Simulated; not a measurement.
## InSiH₃Cl₂: molecular dynamics

InSiH₃Cl₂, computed with RKS revPBE-d3bj/def2-SVP.

The geometry comes from this level: PBE0-D4/def2-TZVP. Figures and captions count atoms from 1; the log counts them from 0 in places.

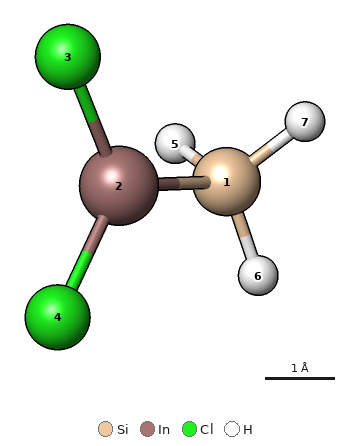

*The input geometry (ball-and-stick view, seen at a tilt; atoms are numbered from 1 in the order of the input). Sticks mark near contacts.*

### Input
```yaml
crystal:
  periodic: [false, false, false]
  atoms:
    - {symbol: Si, position_ang: [-0.326787, 1.200721, -0.259206]}
    - {symbol: In, position_ang: [0.322902, -1.215964, 0.246944]}
    - {symbol: Cl, position_ang: [2.204121, -1.838376, 1.467513]}
    - {symbol: Cl, position_ang: [-0.870290, -3.097400, -0.422862]}
    - {symbol: H, position_ang: [-0.779595, 1.826857, 1.008207]}
    - {symbol: H, position_ang: [-1.418845, 1.214977, -1.261750]}
    - {symbol: H, position_ang: [0.868504, 1.909194, -0.778857]}
basis:
  gaussian: {orbitals: def2-SVP}
hamiltonian: {xc: {name: revPBE}, dispersion: d3bj}
md: {timestep: 0.5 fs, n_steps: 20, ensemble: nvt_nose_hoover, temperature: 300, initial_velocities: maxwell_boltzmann, seed: 589}
```

Hardware: 4 threads of Intel Xeon @ 2.60GHz, 23 GiB of memory available, shared host.

Launched with:
```bash
dft run in.yaml --threads 4 --pin off --events-out ev --progress --plain --max-ram 10444MiB
```

### The program's output
```
Functional definition: revPBE
  name "revPBE"
  cite "Zhang & Yang, Phys. Rev. Lett. 80, 890 (1998) doi:10.1103/PhysRevLett.80.890"
  cite "Perdew, Burke & Ernzerhof, Phys. Rev. Lett. 77, 3865 (1996) doi:10.1103/PhysRevLett.77.3865"
  parameter kappa = 1.245
  parameter beta = 0.06672455060314922
  exchange = pbe_x(kappa = kappa, mu = beta*pi^2/3)
  correlation = pbe_c(beta = beta)
1076 factors; their error is unknown
mean field evaluation 1: about -38131.2437 eV, gradient 2.5e1 eV
mean field evaluation 2: about -38127.9306 eV, gradient 4.2e1 eV
mean field evaluation 4: about -38133.1728 eV, gradient 2.0e0 eV
mean field evaluation 8: about -38133.1855 eV, gradient 1.1e-2 eV
mean field evaluation 16: about -38133.1245 eV, gradient 2.3e-5 eV
mean field -38133.12446998 eV, -1401.3664767118 hartree, gradient 2.3e-5 eV, S^2 0.000000; 0 other end points of the search recorded, 0 dependent functions left out
the calculation of the forces begins
reference -38133.12452849 eV, -1401.3664788619 hartree; 36, 36 occupied and 59, 59 virtual orbitals, 1076 factors
md step     0: t =     0.00 fs  T =   300.0 K  F+E_penalty+E_count = -38133.50593648 eV  E_kin = 0.193890 eV  conserved = -38133.31204648 eV  (25 SCF iters)
these checks for a lower state are left out or cut short: starts, cluster_reference, orbital_swaps, neighbouring_geometries, increment
1076 factors; their error is unknown
mean field -38133.12360679 eV, -1401.3664449900 hartree, gradient 9.5e-6 eV, S^2 0.000000; 0 other end points of the search recorded, 0 dependent functions left out
[... from here on the field's lines of each further geometry are left out, up to the last ...]
md step     1: t =     0.50 fs  T =   298.8 K  F+E_penalty+E_count = -38133.50513193 eV  E_kin = 0.193098 eV  conserved = -38133.31203435 eV  (28 SCF iters)
md step     2: t =     1.00 fs  T =   293.2 K  F+E_penalty+E_count = -38133.50146965 eV  E_kin = 0.189482 eV  conserved = -38133.31198801 eV  (28 SCF iters)
md step     3: t =     1.50 fs  T =   284.3 K  F+E_penalty+E_count = -38133.49565122 eV  E_kin = 0.183731 eV  conserved = -38133.31192053 eV  (28 SCF iters)
md step     4: t =     2.00 fs  T =   273.7 K  F+E_penalty+E_count = -38133.48871572 eV  E_kin = 0.176870 eV  conserved = -38133.31184724 eV  (28 SCF iters)
md step     5: t =     2.50 fs  T =   263.1 K  F+E_penalty+E_count = -38133.48179274 eV  E_kin = 0.170011 eV  conserved = -38133.31178436 eV  (28 SCF iters)
md step     6: t =     3.00 fs  T =   253.9 K  F+E_penalty+E_count = -38133.47586040 eV  E_kin = 0.164123 eV  conserved = -38133.31174218 eV  (28 SCF iters)
md step     7: t =     3.50 fs  T =   247.3 K  F+E_penalty+E_count = -38133.47157825 eV  E_kin = 0.159862 eV  conserved = -38133.31172532 eV  (28 SCF iters)
md step     8: t =     4.00 fs  T =   243.7 K  F+E_penalty+E_count = -38133.46921689 eV  E_kin = 0.157499 eV  conserved = -38133.31173147 eV  (28 SCF iters)
md step     9: t =     4.50 fs  T =   242.8 K  F+E_penalty+E_count = -38133.46868776 eV  E_kin = 0.156953 eV  conserved = -38133.31175454 eV  (28 SCF iters)
md step    10: t =     5.00 fs  T =   244.3 K  F+E_penalty+E_count = -38133.46963639 eV  E_kin = 0.157879 eV  conserved = -38133.31178561 eV  (29 SCF iters)
md step    11: t =     5.50 fs  T =   247.2 K  F+E_penalty+E_count = -38133.47156453 eV  E_kin = 0.159783 eV  conserved = -38133.31181860 eV  (28 SCF iters)
md step    12: t =     6.00 fs  T =   250.9 K  F+E_penalty+E_count = -38133.47393225 eV  E_kin = 0.162131 eV  conserved = -38133.31184954 eV  (28 SCF iters)
md step    13: t =     6.50 fs  T =   254.4 K  F+E_penalty+E_count = -38133.47622750 eV  E_kin = 0.164411 eV  conserved = -38133.31187722 eV  (28 SCF iters)
md step    14: t =     7.00 fs  T =   257.1 K  F+E_penalty+E_count = -38133.47799689 eV  E_kin = 0.166171 eV  conserved = -38133.31190051 eV  (28 SCF iters)
md step    15: t =     7.50 fs  T =   258.4 K  F+E_penalty+E_count = -38133.47885882 eV  E_kin = 0.167029 eV  conserved = -38133.31191981 eV  (29 SCF iters)
md step    16: t =     8.00 fs  T =   257.9 K  F+E_penalty+E_count = -38133.47850917 eV  E_kin = 0.166682 eV  conserved = -38133.31193340 eV  (29 SCF iters)
md step    17: t =     8.50 fs  T =   255.2 K  F+E_penalty+E_count = -38133.47674633 eV  E_kin = 0.164931 eV  conserved = -38133.31193837 eV  (26 SCF iters)
md step    18: t =     9.00 fs  T =   250.2 K  F+E_penalty+E_count = -38133.47351626 eV  E_kin = 0.161727 eV  conserved = -38133.31193074 eV  (29 SCF iters)
md step    19: t =     9.50 fs  T =   243.3 K  F+E_penalty+E_count = -38133.46897232 eV  E_kin = 0.157226 eV  conserved = -38133.31190765 eV  (28 SCF iters)
the calculation of the forces begins
reference -38133.08207397 eV, -1401.3649186870 hartree; 36, 36 occupied and 59, 59 virtual orbitals, 1076 factors
1076 factors; their error is unknown
mean field evaluation 192: about -38133.0820 eV, gradient 5.0e-5 eV
mean field -38133.08201533 eV, -1401.3649165319 hartree, gradient 1.0e-5 eV, S^2 0.000000; 1 other end points of the search recorded, 0 dependent functions left out
the calculation of the forces begins
reference -38133.08207397 eV, -1401.3649186870 hartree; 36, 36 occupied and 59, 59 virtual orbitals, 1076 factors
md step    20: t =    10.00 fs  T =   234.9 K  F+E_penalty+E_count = -38133.46352275 eV  E_kin = 0.151836 eV  conserved = -38133.31186756 eV  (25 SCF iters)
```

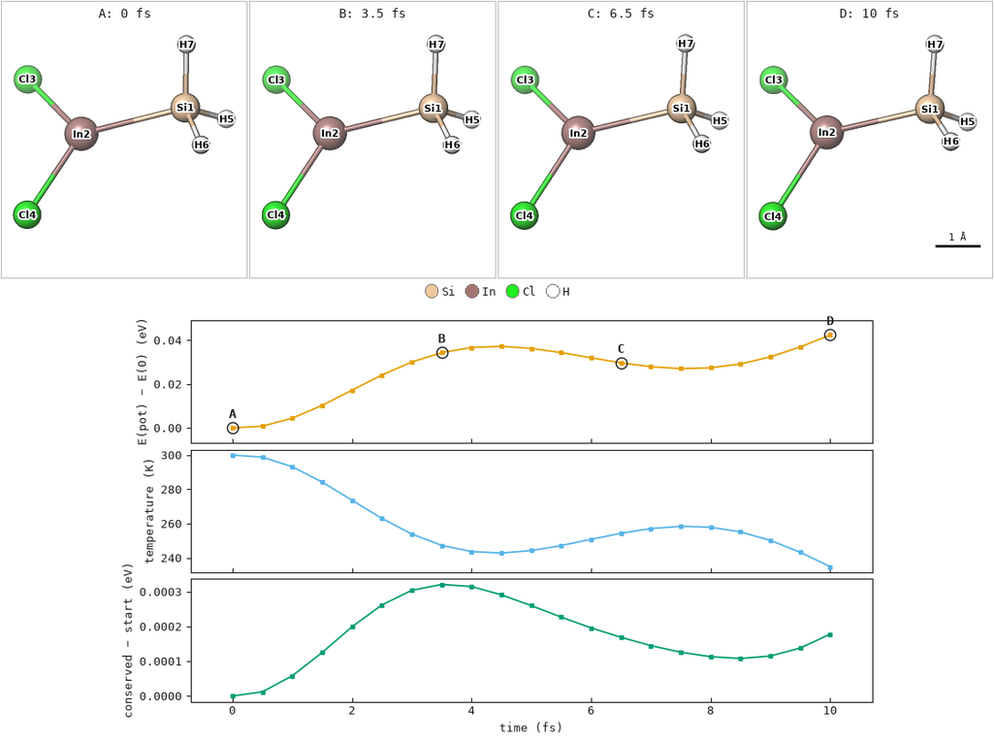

*Frames of the molecular dynamics (ball-and-stick, seen at a tilt) above the curves, on which the letters mark them.*

The trajectory kept here has 21 frames over 10 fs. The temperature starts at 300 K, ranges from 235 to 300 K and averages 250 K over the second half. The potential energy ends 0.042 eV above its first value. The conserved quantity stays within 0.00032 eV. After an unweighted best fit of the last frame on the first, the root-mean-square displacement is 0.08 Å, and H5 has moved furthest (0.13 Å).

```
Total energy: -38133.46358139 eV, -1401.3789388262 hartree
Atom 0 at    -0.348998     1.168784    -0.244551 Å, force     0.300603     0.935657     0.777798 eV/Å
Atom 1 at     0.343290    -1.203534     0.231482 Å, force    -0.464657    -0.107285    -0.365428 eV/Å
Atom 2 at     2.185340    -1.842061     1.485603 Å, force     0.692929    -0.206216     0.455518 eV/Å
Atom 3 at    -0.899686    -3.110081    -0.408207 Å, force    -0.138892    -0.214051    -0.083460 eV/Å
Atom 4 at    -0.782194     1.696237     1.153887 Å, force     0.120982    -0.174468    -0.741107 eV/Å
Atom 5 at    -1.404616     1.336204    -1.264154 Å, force    -0.426647    -0.096936    -0.190091 eV/Å
Atom 6 at     0.847709     1.968140    -0.720778 Å, force    -0.084317    -0.136701     0.146770 eV/Å
Dipole moment:    -0.147522     0.686396    -0.161102 e Å
```

### Trajectory as extended XYZ (Å, eV, eV/Å), 21 frames, from step=0 to step=20
```
7
Properties=species:S:1:pos:R:3:forces:R:3 step=0 time_fs=0.0 energy=-38133.50594 temperature=300.0
Si   -0.3268    1.2007   -0.2592    0.0244  -0.1138   0.0131
In    0.3229   -1.2160    0.2469   -0.1593   0.5885  -0.1270
Cl    2.2041   -1.8384    1.4675    0.6304  -0.1981   0.4085
Cl   -0.8703   -3.0974   -0.4229   -0.4074  -0.6261  -0.2295
H    -0.7796    1.8269    1.0082   -0.1045   0.1539   0.2857
H    -1.4188    1.2150   -1.2617   -0.2552   0.0184  -0.2315
H     0.8685    1.9092   -0.7789    0.2716   0.1771  -0.1194
7
Properties=species:S:1:pos:R:3:forces:R:3 step=1 time_fs=0.5 energy=-38133.50513 temperature=298.8
Si   -0.3277    1.1990   -0.2578   -0.0605  -0.1439  -0.2686
In    0.3240   -1.2154    0.2462   -0.1816   0.5573  -0.1473
Cl    2.2027   -1.8384    1.4681    0.6419  -0.2010   0.4164
Cl   -0.8716   -3.0977   -0.4220   -0.3962  -0.6093  -0.2228
H    -0.7752    1.8147    1.0069   -0.1603   0.2229   0.4149
H    -1.4253    1.2228   -1.2711   -0.1096   0.0062  -0.0823
H     0.8663    1.9120   -0.7764    0.2662   0.1677  -0.1104
7
Properties=species:S:1:pos:R:3:forces:R:3 step=2 time_fs=1.0 energy=-38133.50147 temperature=293.2
Si   -0.3286    1.1972   -0.2564   -0.1359  -0.1562  -0.5378
In    0.3251   -1.2148    0.2455   -0.2033   0.5249  -0.1671
Cl    2.2014   -1.8385    1.4688    0.6526  -0.2036   0.4238
Cl   -0.8728   -3.0981   -0.4212   -0.3846  -0.5917  -0.2158
H    -0.7713    1.8032    1.0065   -0.2098   0.2830   0.5283
H    -1.4320    1.2306   -1.2806    0.0325  -0.0077   0.0649
H     0.8647    1.9152   -0.7742    0.2486   0.1513  -0.0963
7
Properties=species:S:1:pos:R:3:forces:R:3 step=3 time_fs=1.5 energy=-38133.49565 temperature=284.3
Si   -0.3295    1.1955   -0.2551   -0.1998  -0.1483  -0.7801
In    0.3261   -1.2143    0.2448   -0.2243   0.4913  -0.1864
Cl    2.2001   -1.8386    1.4694    0.6624  -0.2059   0.4307
Cl   -0.8742   -3.0985   -0.4204   -0.3727  -0.5734  -0.2087
H    -0.7678    1.7923    1.0074   -0.2503   0.3307   0.6179
H    -1.4387    1.2383   -1.2899    0.1648  -0.0230   0.2040
H     0.8637    1.9188   -0.7723    0.2198   0.1286  -0.0774
7
Properties=species:S:1:pos:R:3:forces:R:3 step=4 time_fs=2.0 energy=-38133.48872 temperature=273.7
Si   -0.3305    1.1937   -0.2538   -0.2516  -0.1189  -0.9834
In    0.3272   -1.2137    0.2440   -0.2444   0.4569  -0.2049
Cl    2.1989   -1.8387    1.4702    0.6713  -0.2080   0.4370
Cl   -0.8755   -3.0989   -0.4196   -0.3603  -0.5545  -0.2015
H    -0.7650    1.7821    1.0098   -0.2794   0.3631   0.6769
H    -1.4450    1.2461   -1.2988    0.2826  -0.0392   0.3304
H     0.8632    1.9226   -0.7705    0.1819   0.1005  -0.0546
7
Properties=species:S:1:pos:R:3:forces:R:3 step=5 time_fs=2.5 energy=-38133.48179 temperature=263.1
Si   -0.3315    1.1919   -0.2526   -0.2921  -0.0679  -1.1386
In    0.3282   -1.2131    0.2433   -0.2638   0.4217  -0.2225
Cl    2.1977   -1.8388    1.4709    0.6793  -0.2097   0.4427
Cl   -0.8769   -3.0994   -0.4188   -0.3477  -0.5351  -0.1941
H    -0.7628    1.7729    1.0138   -0.2955   0.3784   0.7003
H    -1.4505    1.2537   -1.3069    0.3828  -0.0558   0.4409
H     0.8632    1.9268   -0.7689    0.1370   0.0683  -0.0287
7
Properties=species:S:1:pos:R:3:forces:R:3 step=6 time_fs=3.0 energy=-38133.47586 temperature=253.9
Si   -0.3325    1.1901   -0.2515   -0.3227   0.0032  -1.2403
In    0.3293   -1.2125    0.2425   -0.2823   0.3859  -0.2391
Cl    2.1965   -1.8389    1.4716    0.6863  -0.2112   0.4479
Cl   -0.8783   -3.0999   -0.4180   -0.3348  -0.5151  -0.1867
H    -0.7613    1.7646    1.0195   -0.2980   0.3761   0.6858
H    -1.4552    1.2612   -1.3139    0.4637  -0.0723   0.5333
H     0.8635    1.9310   -0.7674    0.0877   0.0334  -0.0008
7
Properties=species:S:1:pos:R:3:forces:R:3 step=7 time_fs=3.5 energy=-38133.47158 temperature=247.3
Si   -0.3335    1.1883   -0.2505   -0.3443   0.0915  -1.2868
In    0.3303   -1.2119    0.2418   -0.3000   0.3498  -0.2547
Cl    2.1954   -1.8390    1.4724    0.6925  -0.2124   0.4524
Cl   -0.8797   -3.1004   -0.4172   -0.3216  -0.4947  -0.1792
H    -0.7605    1.7571    1.0268   -0.2872   0.3569   0.6338
H    -1.4588    1.2685   -1.3196    0.5243  -0.0883   0.6066
H     0.8640    1.9354   -0.7658    0.0363  -0.0028   0.0279
7
Properties=species:S:1:pos:R:3:forces:R:3 step=8 time_fs=4.0 energy=-38133.46922 temperature=243.7
Si   -0.3345    1.1865   -0.2497   -0.3577   0.1931  -1.2799
In    0.3314   -1.2113    0.2410   -0.3168   0.3133  -0.2692
Cl    2.1943   -1.8392    1.4733    0.6977  -0.2133   0.4562
Cl   -0.8811   -3.1010   -0.4165   -0.3083  -0.4739  -0.1717
H    -0.7604    1.7505    1.0356   -0.2646   0.3230   0.5481
H    -1.4611    1.2756   -1.3239    0.5642  -0.1034   0.6599
H     0.8646    1.9398   -0.7642   -0.0145  -0.0388   0.0565
7
Properties=species:S:1:pos:R:3:forces:R:3 step=9 time_fs=4.5 energy=-38133.46869 temperature=242.8
Si   -0.3356    1.1847   -0.2489   -0.3628   0.3030  -1.2241
In    0.3324   -1.2106    0.2403   -0.3329   0.2768  -0.2825
Cl    2.1933   -1.8393    1.4741    0.7020  -0.2140   0.4595
Cl   -0.8826   -3.1016   -0.4157   -0.2948  -0.4528  -0.1641
H    -0.7610    1.7447    1.0458   -0.2324   0.2774   0.4344
H    -1.4620    1.2825   -1.3266    0.5835  -0.1171   0.6930
H     0.8652    1.9440   -0.7624   -0.0626  -0.0734   0.0838
7
Properties=species:S:1:pos:R:3:forces:R:3 step=10 time_fs=5.0 energy=-38133.46964 temperature=244.3
Si   -0.3367    1.1830   -0.2482   -0.3590   0.4162  -1.1260
In    0.3335   -1.2100    0.2395   -0.3481   0.2404  -0.2946
Cl    2.1924   -1.8395    1.4750    0.7054  -0.2144   0.4621
Cl   -0.8840   -3.1023   -0.4150   -0.2811  -0.4314  -0.1566
H    -0.7621    1.7396    1.0570   -0.1931   0.2236   0.3003
H    -1.4616    1.2891   -1.3277    0.5821  -0.1291   0.7057
H     0.8656    1.9481   -0.7605   -0.1061  -0.1052   0.1091
7
Properties=species:S:1:pos:R:3:forces:R:3 step=11 time_fs=5.5 energy=-38133.47156 temperature=247.2
Si   -0.3379    1.1813   -0.2477   -0.3453   0.5275  -0.9928
In    0.3345   -1.2094    0.2387   -0.3626   0.2041  -0.3057
Cl    2.1914   -1.8397    1.4759    0.7078  -0.2146   0.4641
Cl   -0.8855   -3.1029   -0.4143   -0.2672  -0.4099  -0.1491
H    -0.7636    1.7350    1.0689   -0.1496   0.1653   0.1539
H    -1.4597    1.2953   -1.3270    0.5602  -0.1391   0.6979
H     0.8657    1.9519   -0.7582   -0.1434  -0.1334   0.1315
7
Properties=species:S:1:pos:R:3:forces:R:3 step=12 time_fs=6.0 energy=-38133.47393 temperature=250.9
Si   -0.3390    1.1796   -0.2472   -0.3204   0.6324  -0.8317
In    0.3355   -1.2087    0.2380   -0.3764   0.1681  -0.3156
Cl    2.1906   -1.8399    1.4769    0.7094  -0.2146   0.4655
Cl   -0.8870   -3.1037   -0.4136   -0.2533  -0.3882  -0.1416
H    -0.7656    1.7308    1.0812   -0.1044   0.1059   0.0033
H    -1.4566    1.3013   -1.3247    0.5181  -0.1466   0.6696
H     0.8655    1.9555   -0.7557   -0.1730  -0.1570   0.1505
7
Properties=species:S:1:pos:R:3:forces:R:3 step=13 time_fs=6.5 energy=-38133.47623 temperature=254.4
Si   -0.3402    1.1780   -0.2468   -0.2830   0.7268  -0.6495
In    0.3365   -1.2081    0.2372   -0.3895   0.1324  -0.3246
Cl    2.1897   -1.8401    1.4779    0.7102  -0.2143   0.4663
Cl   -0.8886   -3.1044   -0.4129   -0.2393  -0.3664  -0.1341
H    -0.7677    1.7268    1.0935   -0.0600   0.0484  -0.1443
H    -1.4522    1.3069   -1.3208    0.4557  -0.1515   0.6208
H     0.8649    1.9586   -0.7528   -0.1942  -0.1754   0.1655
7
Properties=species:S:1:pos:R:3:forces:R:3 step=14 time_fs=7.0 energy=-38133.47800 temperature=257.1
Si   -0.3415    1.1765   -0.2465   -0.2323   0.8076  -0.4519
In    0.3375   -1.2074    0.2364   -0.4019   0.0971  -0.3326
Cl    2.1890   -1.8403    1.4789    0.7100  -0.2138   0.4664
Cl   -0.8901   -3.1051   -0.4122   -0.2251  -0.3445  -0.1267
H    -0.7701    1.7229    1.1054   -0.0182  -0.0050  -0.2831
H    -1.4466    1.3121   -1.3154    0.3736  -0.1533   0.5517
H     0.8639    1.9613   -0.7495   -0.2061  -0.1881   0.1762
7
Properties=species:S:1:pos:R:3:forces:R:3 step=15 time_fs=7.5 energy=-38133.47886 temperature=258.4
Si   -0.3427    1.1750   -0.2462   -0.1679   0.8725  -0.2441
In    0.3385   -1.2068    0.2356   -0.4138   0.0623  -0.3398
Cl    2.1882   -1.8406    1.4799    0.7091  -0.2130   0.4660
Cl   -0.8917   -3.1059   -0.4115   -0.2109  -0.3227  -0.1194
H    -0.7724    1.7191    1.1167    0.0195  -0.0526  -0.4082
H    -1.4402    1.3170   -1.3087    0.2725  -0.1518   0.4629
H     0.8623    1.9636   -0.7458   -0.2085  -0.1947   0.1825
7
Properties=species:S:1:pos:R:3:forces:R:3 step=16 time_fs=8.0 energy=-38133.47851 temperature=257.9
Si   -0.3440    1.1736   -0.2459   -0.0903   0.9201  -0.0306
In    0.3395   -1.2061    0.2348   -0.4250   0.0278  -0.3461
Cl    2.1876   -1.8409    1.4810    0.7074  -0.2121   0.4650
Cl   -0.8933   -3.1067   -0.4108   -0.1966  -0.3008  -0.1121
H    -0.7747    1.7151    1.1269    0.0521  -0.0930  -0.5162
H    -1.4332    1.3215   -1.3009    0.1538  -0.1468   0.3558
H     0.8603    1.9654   -0.7417   -0.2013  -0.1951   0.1841
7
Properties=species:S:1:pos:R:3:forces:R:3 step=17 time_fs=8.5 energy=-38133.47675 temperature=255.2
Si   -0.3452    1.1723   -0.2456   -0.0011   0.9498   0.1840
In    0.3404   -1.2055    0.2340   -0.4357  -0.0063  -0.3518
Cl    2.1869   -1.8411    1.4821    0.7049  -0.2110   0.4634
Cl   -0.8948   -3.1075   -0.4102   -0.1823  -0.2790  -0.1048
H    -0.7769    1.7109    1.1360    0.0789  -0.1258  -0.6047
H    -1.4258    1.3256   -1.2922    0.0201  -0.1384   0.2327
H     0.8577    1.9667   -0.7371   -0.1847  -0.1893   0.1812
7
Properties=species:S:1:pos:R:3:forces:R:3 step=18 time_fs=9.0 energy=-38133.47352 temperature=250.2
Si   -0.3465    1.1710   -0.2453    0.0969   0.9616   0.3946
In    0.3414   -1.2048    0.2331   -0.4459  -0.0401  -0.3569
Cl    2.1864   -1.8414    1.4832    0.7016  -0.2096   0.4613
Cl   -0.8964   -3.1084   -0.4095   -0.1679  -0.2573  -0.0977
H    -0.7789    1.7064    1.1436    0.0994  -0.1503  -0.6723
H    -1.4183    1.3294   -1.2830   -0.1250  -0.1269   0.0970
H     0.8547    1.9676   -0.7320   -0.1591  -0.1774   0.1739
7
Properties=species:S:1:pos:R:3:forces:R:3 step=19 time_fs=9.5 energy=-38133.46897 temperature=243.3
Si   -0.3478    1.1699   -0.2449    0.1993   0.9564   0.5950
In    0.3423   -1.2042    0.2323   -0.4555  -0.0738  -0.3614
Cl    2.1858   -1.8417    1.4844    0.6976  -0.2080   0.4587
Cl   -0.8981   -3.1092   -0.4089   -0.1534  -0.2356  -0.0905
H    -0.7807    1.7015    1.1496    0.1135  -0.1665  -0.7179
H    -1.4111    1.3330   -1.2735   -0.2762  -0.1127  -0.0461
H     0.8514    1.9681   -0.7266   -0.1253  -0.1597   0.1623
7
Properties=species:S:1:pos:R:3:forces:R:3 step=20 time_fs=10.0 energy=-38133.46352 temperature=234.9
Si   -0.3490    1.1688   -0.2446    0.3006   0.9357   0.7778
In    0.3433   -1.2035    0.2315   -0.4647  -0.1073  -0.3654
Cl    2.1853   -1.8421    1.4856    0.6929  -0.2062   0.4555
Cl   -0.8997   -3.1101   -0.4082   -0.1389  -0.2141  -0.0835
H    -0.7822    1.6962    1.1539    0.1210  -0.1745  -0.7411
H    -1.4046    1.3362   -1.2642   -0.4266  -0.0969  -0.1901
H     0.8477    1.9681   -0.7208   -0.0843  -0.1367   0.1468
```

### Summary

| quantity | value |
| --- | --- |
| outcome | finished |
| mean temperature over the second half | 250 K |
| trajectory | 20 steps, 10 fs |
| ensemble | nvt_nose_hoover |
| temperature in the input | 300 K |
| time step | 0.5 fs |
| potential energy (last step) | −38133.4636 eV |
| mean-field energy (last step) | −38133.0821 eV |
| dispersion energy (last step) | −0.3815 eV |
| SCF solution under orbital rotations (last step) | stable |
| largest force (length of the vector) (last step) | 1.253 eV/Å |
| dipole moment (last step) | 3.46 D |
| wall time | 16 s (CPU time 55 s) |
| peak memory | 0.17 GiB |

### Notes

So short a trajectory is not equilibrated.
